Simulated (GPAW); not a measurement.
# MoSe2: what the settings do to the optical spectrum

Settings are changed, step by step, from a base run on MoSe2. The cell comes from an older database entry, whose edges can differ from later determinations, mostly by under a per cent.

Calculated with GPAW 26.7.0; DFT, PBE, plane-wave PAW (GPAW data sets), scalar-relativistic, RPA, optical limit.

The database entry behind the starting cell has ideal inner coordinates that were not refined, so it need not match the best structure at ambient conditions.

## Step 1: Starting point

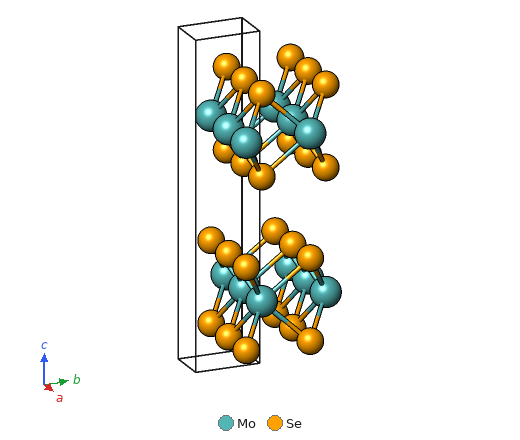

Start, viewed slightly off an axis; molybdenum teal, selenium orange. 3×2×1 cells are drawn.

As a file:

```
Mo Se
1.0
     3.28800    0.00000    0.00000
    -1.64400    2.84749    0.00000
     0.00000    0.00000   12.90000
Mo Se
2 4
Direct
  0.66667 0.33333 0.75000
  0.33333 0.66667 0.25000
  0.66667 0.33333 0.37500
  0.33333 0.66667 0.87500
  0.66667 0.33333 0.12500
  0.33333 0.66667 0.62500
```

## Step 2: Ground state

First the ground state: is it a metal or has it a gap?

This step: DFT, PBE, plane-wave PAW (GPAW data sets), scalar-relativistic, ground state (GPAW 26.7.0).

Input file gs.py:

```python
from ase import Atoms
from ase.dft.bandgap import bandgap
from gpaw import GPAW, PW, FermiDirac

atoms = Atoms(['Mo', 'Mo', 'Se', 'Se', 'Se', 'Se'],
              cell=[[3.287999999975, 0.000000000000, 0.000000000000],
                    [-1.643999999988, 2.847491527622, 0.000000000000],
                    [0.000000000000, 0.000000000000, 12.900000000000]],
              scaled_positions=[[0.666666666667, 0.333333333333, 0.750000000000],
                                [0.333333333333, 0.666666666667, 0.250000000000],
                                [0.666666666667, 0.333333333333, 0.375000000000],
                                [0.333333333333, 0.666666666667, 0.875000000000],
                                [0.666666666667, 0.333333333333, 0.125000000000],
                                [0.333333333333, 0.666666666667, 0.625000000000]],
              pbc=[True, True, True])
atoms.calc = GPAW(mode=PW(400), xc='PBE', kpts={'size': (9, 9, 2), 'gamma': True},
                  occupations=FermiDirac(0.05), maxiter=150, txt='gs.txt')
print('energy (eV)', atoms.get_potential_energy())
print('Fermi level (eV)', atoms.calc.get_fermi_level())
print('valence electrons', atoms.calc.get_number_of_electrons())
print('gap (eV)', bandgap(atoms.calc, output=None)[0])
print('direct gap (eV)', bandgap(atoms.calc, direct=True, output=None)[0])
atoms.calc.write('gs.gpw')
```

Started as:

```
OMP_NUM_THREADS=1 python gs.py
```

Numbers of over 12 decimals in the logs are rounded to 6 here.

Output:

```text
__  _  _
 | _ |_)|_||  |
 |__||  | ||/\| - 26.7.0

Versions:
  Python: 3.12.14
  ASE:    3.29.0
  Numpy:  2.5.5
  Scipy:  1.18.1
  Libxc:  7.0.0

Input parameters:
  mode=PW(ecut=400.0),
  kpts=MonkhorstPack(size=(9, 9, 2), gamma=True),
  maxiter=150,
  occupations=Occupations(name='fermi-dirac', width=0.05, fixmagmom=False),
  xc=XC(name='PBE')

Diagonalizing LCAO Hamiltonian
Converting LCAO to pw mode

        Se

[...]
|         33 |        11.307 |     0.000 |
|        ... |               |           |
|         35 |        14.036 |     0.000 |

Gap: 0.870 eV
Transition (v -> c):
  (s=0, k=0, n=25, [0.00, 0.00, 0.00]) -> (s=0, k=12, n=26, [0.33, 0.33, 0.00])
Direct/indirect transitions are different
Direct gap: 1.362 eV
Transition at: (s=0, k=12, n=25, [0.33, 0.33, 0.00])

--- standard output ---
energy (eV) -40.278875
Fermi level (eV) 8.822254
valence electrons 52.0
gap (eV) 0.870158
direct gap (eV) 1.362047
[key lines of the parts left out:]
Converged in 10 steps
Free energy:     -40.278879
dipole moment: (0.000025, 0.000043, 0.000193)  # |e|*Ang
```

It took 26 s on 1 thread of Arm Neoverse V2, shared host; peak memory 0.19 GiB.

This step gave:

* energy: -40.28 eV
* Fermi energy: 8.822 eV
* gap on the k-mesh: 0.8702 eV
* direct gap on the mesh: 1.362 eV
* electrons: 52

There is a gap, 0.87 eV on this mesh (points off the mesh can give less), so no carriers' term is needed.

## Step 3: Bands for the response

At the fixed density, many empty bands are solved on the mesh of the response, since the spectrum sums over them.

This step: DFT, PBE, plane-wave PAW (GPAW data sets), scalar-relativistic, bands at fixed density (GPAW 26.7.0).

Input file nscf.py:

```python
from ase.dft.bandgap import bandgap
from gpaw import GPAW, FermiDirac

calc = GPAW('gs.gpw').fixed_density(kpts={'size': (12, 12, 6), 'gamma': True}, nbands=72, convergence={'bands': 66},
                                    occupations=FermiDirac(0.001), txt='nscf.txt')
print('gap (eV)', bandgap(calc, output=None)[0])
print('direct gap (eV)', bandgap(calc, direct=True, output=None)[0])
print('top band over the Fermi level (eV)', min(calc.get_eigenvalues(kpt=k)[65] for k in range(len(calc.get_ibz_k_points()))) - calc.get_fermi_level())
calc.write('full.gpw', mode='all')
```

Started as:

```
OMP_NUM_THREADS=1 python nscf.py
```

Output:

```text
Diagonalizing LCAO Hamiltonian
Converting LCAO to pw mode
convergence criteria:
- Maximum integral of absolute [eigenst]ate change: 4e-08 eV^2 / valence electron
maximum number of iterations: 150

SCF iterations
|iter     |      energy | eigst |  dens |
|iter:   1||             | +3.01 |       |
|iter:   2||             | +1.89 |       |
|iter:   3||             | +0.98 |       |
[...]
|iter:  25||             | -6.96 |       |
|iter:  26||             | -7.29 |       |
|iter:  27||             | -7.53c|       |
SCF steps: 27
  __  _  _
 | _ |_)|_||  |
 |__||  | ||/\| - 26.7.0

Versions:
  Python: 3.12.14
  ASE:    3.29.0
  Numpy:  2.5.5
  Scipy:  1.18.1
  Libxc:  7.0.0

Input parameters:
  mode=PW(ecut=400.0),
  convergence={'bands': 66},
  gpts=array([16, 16, 60]),
  kpts=MonkhorstPack(size=(12, 12, 6), gamma=True),
  maxiter=150,
  nbands=72,
  occupations=Occupations(name='fermi-dirac', width=0.001, fixmagmom=False),
  parallel={},
  xc=XC(name='PBE')

--- standard output ---
gap (eV) 0.870054
direct gap (eV) 1.362047
top band over the Fermi level (eV) 18.010330
```

Wall time 8.4 min (1 thread); peak memory 0.48 GiB.

This step gave:

```
gap on the k-mesh : 0.8701 eV
```

## Step 4: Dielectric function, RPA

Local fields let the induced charge screen the field inside the cell, which as a rule lowers ε, most along directions where the density is uneven.

This step: DFT, PBE, plane-wave PAW (GPAW data sets), scalar-relativistic, RPA, optical limit (GPAW 26.7.0).

Input file df.py:

```python
from gpaw.response.df import DielectricFunction

df = DielectricFunction('full.gpw', frequencies={'type': 'nonlinear', 'domega0': 0.03, 'omega2': 8},
                        ecut=50,
                        eta=0.1,
                        nbands=66,
                        txt='df.txt')
for direction in ['x', 'z']:
    df.get_dielectric_function(xc='RPA', direction=direction, filename=f'df_{direction}.csv')
```

Started as:

```
OMP_NUM_THREADS=1 python df.py
```

Output:

```text
Using integrator: PointIntegrator
NonLinearFrequencyDescriptor(from 0.000 to 84.484 eV, 525 points)
Nonperiodic BCs:  [False False False]
Using integrator: PointIntegrator
NonLinearFrequencyDescriptor(from 0.000 to 84.484 eV, 525 points)
Nonperiodic BCs:  [False False False]

Calculating chi0 body with:
    Ground state adapter containing:
    Number of spins: 1
    Number of kpoints: 864
    Number of irreducible kpoints: 100
    Number of completely occupied states: 26
    Number of partially occupied states: 26

    Linear response parametrization:
    q_c: [0.0, 0.0, 0.0]
[...]
Calculating chi0 optical extensions with:
    Ground state adapter containing:
    Number of spins: 1
    Number of kpoints: 864
    Number of irreducible kpoints: 100
    Number of completely occupied states: 26
    Number of partially occupied states: 26

    Linear response parametrization:
    Number of frequency points: 525
    Planewave cutoff: 50.0
    Number of bands: 66
    Number of planewaves: 81
    Broadening (eta): 0.1
Integrating chi0 head and wings.

Symmetries of q_c:
    Direct symmetries (Uq -> q): 12
    Indirect symmetries (TUq -> q): 0
In total 12 allowed symmetries.

100 groups of equivalent kpoints. 88.425926% reduction.

Integral kind: spectral function wings
```

The job ended after 51 s (1 thread; peak memory 0.42 GiB).

This step gave:

```
electronic dielectric constant ε∞, mean over x, y and z (by symmetry where fewer were run) : 12.14
main peak of Im epsilon, first axis                                                        : 2.791 eV
```

The Im ε has structure finer than the step of the table below, so its rows give means over 1 eV, whole bins alone (the curve runs from 0 to 17.9 eV). Peaks (eV: height): E ∥ x 2.8: 23.7; E ∥ z 2.5: 7.28, 7.3: 5.67, 9.2: 7.44, 14.2: 2.96.

Values under the direct gap are tails of Lorentzian lines. Table of Im ε by photon energy; means over each step:

```tsv
photon energy (eV)	E ∥ x	E ∥ z
1	1.07	0.103
2	9.17	2.48
3	19.5	4.45
4	14.5	3.23
5	10.1	2.63
6	6.94	2.96
7	3.99	4.25
8	2.32	4.21
9	3.17	6.39
10	4.14	6.07
11	3.64	5.23
12	2.42	3.60
13	2.02	2.18
14	1.59	2.21
15	1.38	2.08
16	1.02	1.88
17	0.859	1.36
```

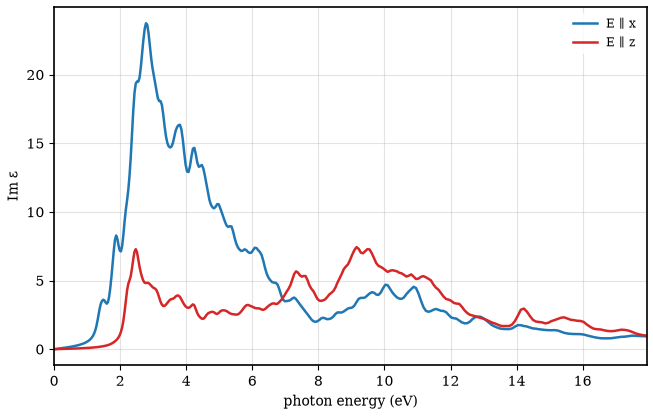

Im ε against photon energy.

## Step 5: Scissors of 2 eV

A scissors shift moves all empty bands up rigidly, as a cheap stand-in for the quasiparticle correction.

Changes to df.py since step 4:

```diff
@@ -6,4 +6,5 @@
                         nbands=66,
+                        eshift=2,
                         txt='df.txt')
-for direction in ['x', 'z']:
+for direction in ['x']:
     df.get_dielectric_function(xc='RPA', direction=direction, filename=f'df_{direction}.csv')
```

Started as:

```
OMP_NUM_THREADS=1 python df.py
```

Output:

```text
Using integrator: PointIntegrator
NonLinearFrequencyDescriptor(from 0.000 to 84.484 eV, 525 points)
Nonperiodic BCs:  [False False False]
Using integrator: PointIntegrator
NonLinearFrequencyDescriptor(from 0.000 to 84.484 eV, 525 points)
Nonperiodic BCs:  [False False False]

Calculating chi0 body with:
    Ground state adapter containing:
    Number of spins: 1
    Number of kpoints: 864
    Number of irreducible kpoints: 100
    Number of completely occupied states: 26
    Number of partially occupied states: 26

    Linear response parametrization:
    q_c: [0.0, 0.0, 0.0]
[...]
Calculating chi0 optical extensions with:
    Ground state adapter containing:
    Number of spins: 1
    Number of kpoints: 864
    Number of irreducible kpoints: 100
    Number of completely occupied states: 26
    Number of partially occupied states: 26

    Linear response parametrization:
    Number of frequency points: 525
    Planewave cutoff: 50.0
    Number of bands: 66
    Number of planewaves: 81
    Broadening (eta): 0.1
Integrating chi0 head and wings.

Symmetries of q_c:
    Direct symmetries (Uq -> q): 12
    Indirect symmetries (TUq -> q): 0
In total 12 allowed symmetries.

100 groups of equivalent kpoints. 88.425926% reduction.

Integral kind: spectral function wings
```

It took 48 s on 1 thread; peak memory 0.42 GiB.

Numbers from this step:

- electronic dielectric constant ε∞ along x: 9.941
- main peak of Im epsilon, first axis: 4.790 eV

The runs together. Table of Im ε by photon energy; read off at these points:

```tsv
photon energy (eV)	base run	scissors of 2 eV
0.0	0	0
1.0	0.549	0.0638
2.0	7.16	0.174
2.8	23.7	0.443
3.0	20.2	0.642
4.0	13.2	7.34
4.8	10.3	23.9
5.0	10.4	20.5
6.0	7.14	13.4
7.0	3.50	10.5
8.0	2.09	7.20
9.0	3.02	3.54
10.0	4.60	2.11
11.0	4.22	3.04
12.0	2.36	4.61
13.0	2.24	4.28
14.0	1.70	2.39
15.0	1.38	2.26
16.0	1.08	1.72
17.0	0.845	1.40
```

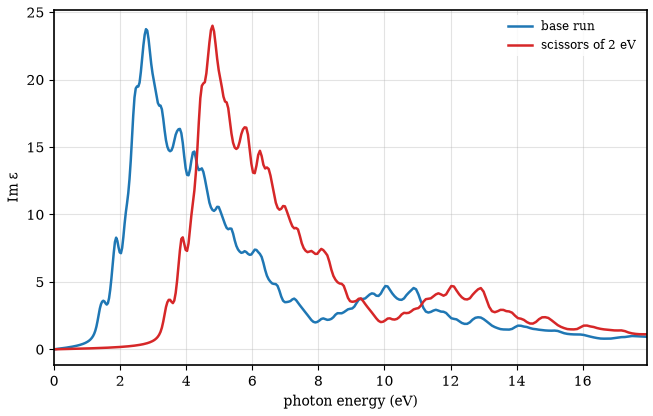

Im ε, plotted against photon energy.

ε∞ along x goes from 14.9 to 9.94 and the main peak goes from 2.79 to 4.79 eV, at about the same cost with the bands' step included (this step alone took 48 s, against 51 s). The two runs hold different numbers of directions, so their times don't compare closely.

## Step 6: ALDA kernel

ALDA on top of RPA lets exchange and correlation respond too.

This step: DFT, PBE, plane-wave PAW (GPAW data sets), scalar-relativistic, linear-response TDDFT with the ALDA kernel, optical limit (GPAW 26.7.0).

Input file df.py:

```python
from gpaw.response.df import DielectricFunction

df = DielectricFunction('full.gpw', frequencies={'type': 'nonlinear', 'domega0': 0.03, 'omega2': 8},
                        ecut=50,
                        eta=0.1,
                        nbands=66,
                        txt='df.txt')
for direction in ['x']:
    df.get_dielectric_function(xc='ALDA', direction=direction, filename=f'df_{direction}.csv')
```

Started as:

```
OMP_NUM_THREADS=1 python df.py
```

Output:

```text
Using integrator: PointIntegrator
NonLinearFrequencyDescriptor(from 0.000 to 84.484 eV, 525 points)
Nonperiodic BCs:  [False False False]
Using integrator: PointIntegrator
NonLinearFrequencyDescriptor(from 0.000 to 84.484 eV, 525 points)
Nonperiodic BCs:  [False False False]

Calculating chi0 body with:
    Ground state adapter containing:
    Number of spins: 1
    Number of kpoints: 864
    Number of irreducible kpoints: 100
    Number of completely occupied states: 26
    Number of partially occupied states: 26

    Linear response parametrization:
    q_c: [0.0, 0.0, 0.0]
[...]
Calculating chi0 optical extensions with:
    Ground state adapter containing:
    Number of spins: 1
    Number of kpoints: 864
    Number of irreducible kpoints: 100
    Number of completely occupied states: 26
    Number of partially occupied states: 26

    Linear response parametrization:
    Number of frequency points: 525
    Planewave cutoff: 50.0
    Number of bands: 66
    Number of planewaves: 81
    Broadening (eta): 0.1
Integrating chi0 head and wings.

Symmetries of q_c:
    Direct symmetries (Uq -> q): 12
    Indirect symmetries (TUq -> q): 0
In total 12 allowed symmetries.

100 groups of equivalent kpoints. 88.425926% reduction.

Integral kind: spectral function wings
```

The job ended after 57 s (1 thread; peak memory 1.1 GiB).

Read-outs, printed or worked out from the files:

| Quantity | Value |
| --- | --- |
| electronic dielectric constant ε∞ along x | 15.27 |
| main peak of Im epsilon, first axis | 2.780 eV |

The runs together. Im ε against photon energy; read off at these points:

```tsv
photon energy (eV)	base run	ALDA kernel
0.0	0	0
1.0	0.549	0.577
2.0	7.16	7.53
2.8	23.7	24.5
3.0	20.2	20.4
4.0	13.2	13.3
5.0	10.4	10.8
6.0	7.14	7.27
7.0	3.50	3.52
8.0	2.09	2.07
9.0	3.02	3.10
10.0	4.60	4.83
11.0	4.22	4.30
12.0	2.36	2.41
13.0	2.24	2.32
14.0	1.70	1.81
15.0	1.38	1.45
16.0	1.08	1.12
17.0	0.845	1.01
```

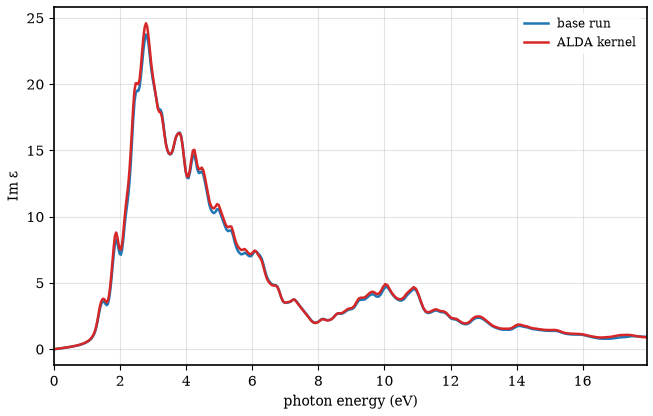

Im ε against photon energy.

ε∞ along x goes from 14.9 to 15.3 and the main peak goes from 2.79 to 2.78 eV, at about the same cost with the bands' step included (this step alone took 57 s, against 51 s). The two runs hold different numbers of directions, so their times don't compare closely.

## Step 7: Broadening, 0.02 eV

The broadening is typed; it stands in for lifetimes and for the finite mesh, and it sets peak heights.

This step: DFT, PBE, plane-wave PAW (GPAW data sets), scalar-relativistic, RPA, optical limit (GPAW 26.7.0).

Input file df.py:

```python
from gpaw.response.df import DielectricFunction

df = DielectricFunction('full.gpw', frequencies={'type': 'nonlinear', 'domega0': 0.03, 'omega2': 8},
                        ecut=50,
                        eta=0.02,
                        nbands=66,
                        txt='df.txt')
for direction in ['x']:
    df.get_dielectric_function(xc='RPA', direction=direction, filename=f'df_{direction}.csv')
```

Started as:

```
OMP_NUM_THREADS=1 python df.py
```

Output:

```text
Using integrator: PointIntegrator
NonLinearFrequencyDescriptor(from 0.000 to 84.484 eV, 525 points)
Nonperiodic BCs:  [False False False]
Using integrator: PointIntegrator
NonLinearFrequencyDescriptor(from 0.000 to 84.484 eV, 525 points)
Nonperiodic BCs:  [False False False]

Calculating chi0 body with:
    Ground state adapter containing:
    Number of spins: 1
    Number of kpoints: 864
    Number of irreducible kpoints: 100
    Number of completely occupied states: 26
    Number of partially occupied states: 26

    Linear response parametrization:
    q_c: [0.0, 0.0, 0.0]
[...]
Calculating chi0 optical extensions with:
    Ground state adapter containing:
    Number of spins: 1
    Number of kpoints: 864
    Number of irreducible kpoints: 100
    Number of completely occupied states: 26
    Number of partially occupied states: 26

    Linear response parametrization:
    Number of frequency points: 525
    Planewave cutoff: 50.0
    Number of bands: 66
    Number of planewaves: 81
    Broadening (eta): 0.02
Integrating chi0 head and wings.

Symmetries of q_c:
    Direct symmetries (Uq -> q): 12
    Indirect symmetries (TUq -> q): 0
In total 12 allowed symmetries.

100 groups of equivalent kpoints. 88.425926% reduction.

Integral kind: spectral function wings
```

The job ended after 50 s (1 thread; peak memory 0.42 GiB).

This step gave:

* electronic dielectric constant ε∞ along x: 14.91

The sum runs over mesh points 0.18 Å⁻¹ apart with no interpolation, so peaks are partly noise of the mesh and static values carry its error.

The Im ε has structure finer than the step of the table below, so its rows give means over 1 eV, whole bins alone (the curve runs from 0 to 17.9 eV). Peaks (eV: height): base run 2.8: 23.7; broadening, 0.02 eV 1.9: 13.5, 2.4: 25.2, 2.8: 29.4, 3.2: 21.3, 3.8: 19.5, 4.2: 18.5, 4.5: 16.3.

The runs together. Table of Im ε by photon energy; means over each step:

```tsv
photon energy (eV)	base run	broadening, 0.02 eV
1	1.07	0.785
2	9.17	9.20
3	19.5	20.7
4	14.5	14.9
5	10.1	10.3
6	6.94	6.94
7	3.99	3.89
8	2.32	2.09
9	3.17	3.16
10	4.14	4.24
11	3.64	3.69
12	2.42	2.40
13	2.02	2.03
14	1.59	1.57
15	1.38	1.37
16	1.02	1.00
17	0.859	0.835
```

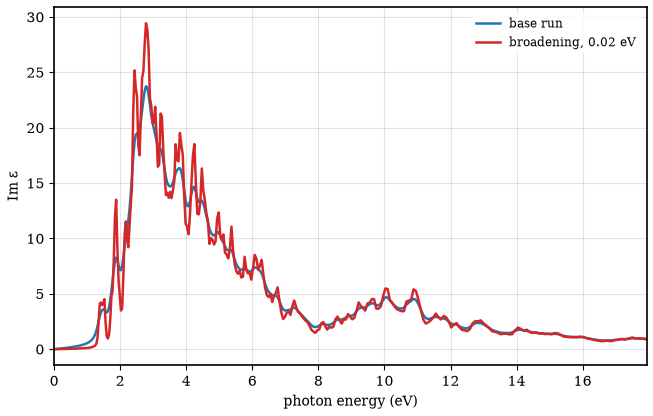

Im ε against photon energy.

ε∞ along x stays at 14.9, at about the same cost with the bands' step included (this step alone took 50 s, against 51 s). The two runs hold different numbers of directions, so their times don't compare closely.

## Step 8: The ladder

Times include the step that made the bands; memory is that of the last step alone.

Times are for 1 thread of Arm Neoverse V2, shared host. The series side by side:

```tsv
no.	run	electronic dielectric constant ε∞ along x	time	memory (GiB)
1	dielectric function, RPA	14.90	9.3 min	0.42
2	scissors of 2 eV	9.941	9.2 min	0.42
3	ALDA kernel	15.27	9.4 min	1.1
4	broadening, 0.02 eV (k not converged)	14.91	9.3 min	0.42
```

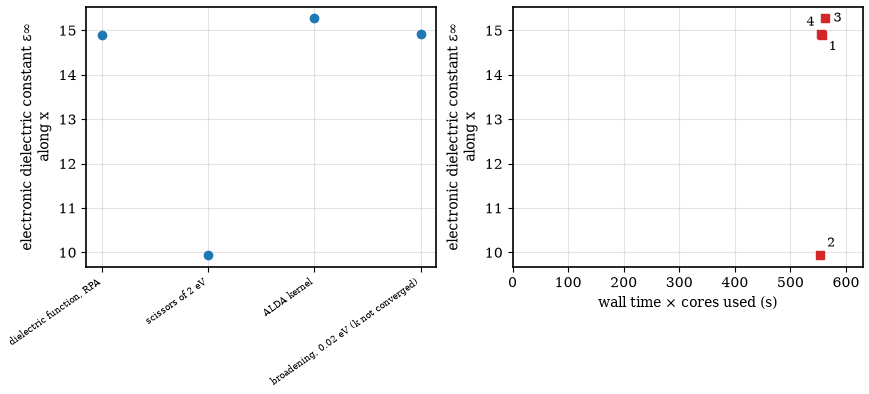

The series as plots; the last panel sets the first result against cost, with the runs numbered as in the table.

## Step 9: What came out

* electronic dielectric constant ε∞, mean over x, y and z (by symmetry where fewer were run) (RPA): 12.1
* main peak of Im epsilon, first axis: 2.79 eV

In words: ε∞ moves most in “scissors of 2 eV, E ∥ x” (-33 %) and “ALDA kernel, E ∥ x” (+2 %). It changes by under 1 % in “broadening, 0.02 eV, E ∥ x”. On the mesh the gap is 0.87 eV and the least direct gap 1.36 eV, so on this mesh the band edges lie at different points. Across the runs of step 8 the electronic dielectric constant ε∞ along x runs from 9.94 (scissors of 2 eV) to 15.3 (ALDA kernel). In the base spectrum excitons and phonon-assisted transitions are missing; PBE gaps are as a rule too small, which pulls the onset down and ε∞ up. The sum runs over mesh points, so small or evenly spaced maxima can still be ripples of the mesh. The curves end at 18 eV, about where the summed bands run out. In this version of GPAW the matrix elements of the optical limit are incomplete, which can lower ε − 1 by up to a tenth where first-row anions or d states rule, and shift it by more in d metals.

[Machine, clock and banner lines and Python warnings are left out of the logs.]

[Logs are printed without paths, hosts, clocks, repeated set-up lines and the standing remarks that a program may print on its own settings, such as how far it seeks lower states.]

[Hosts, paths, dates, database ids (printed as entryN), source tags and the programs' standing remarks are cut or masked in the printed files.]
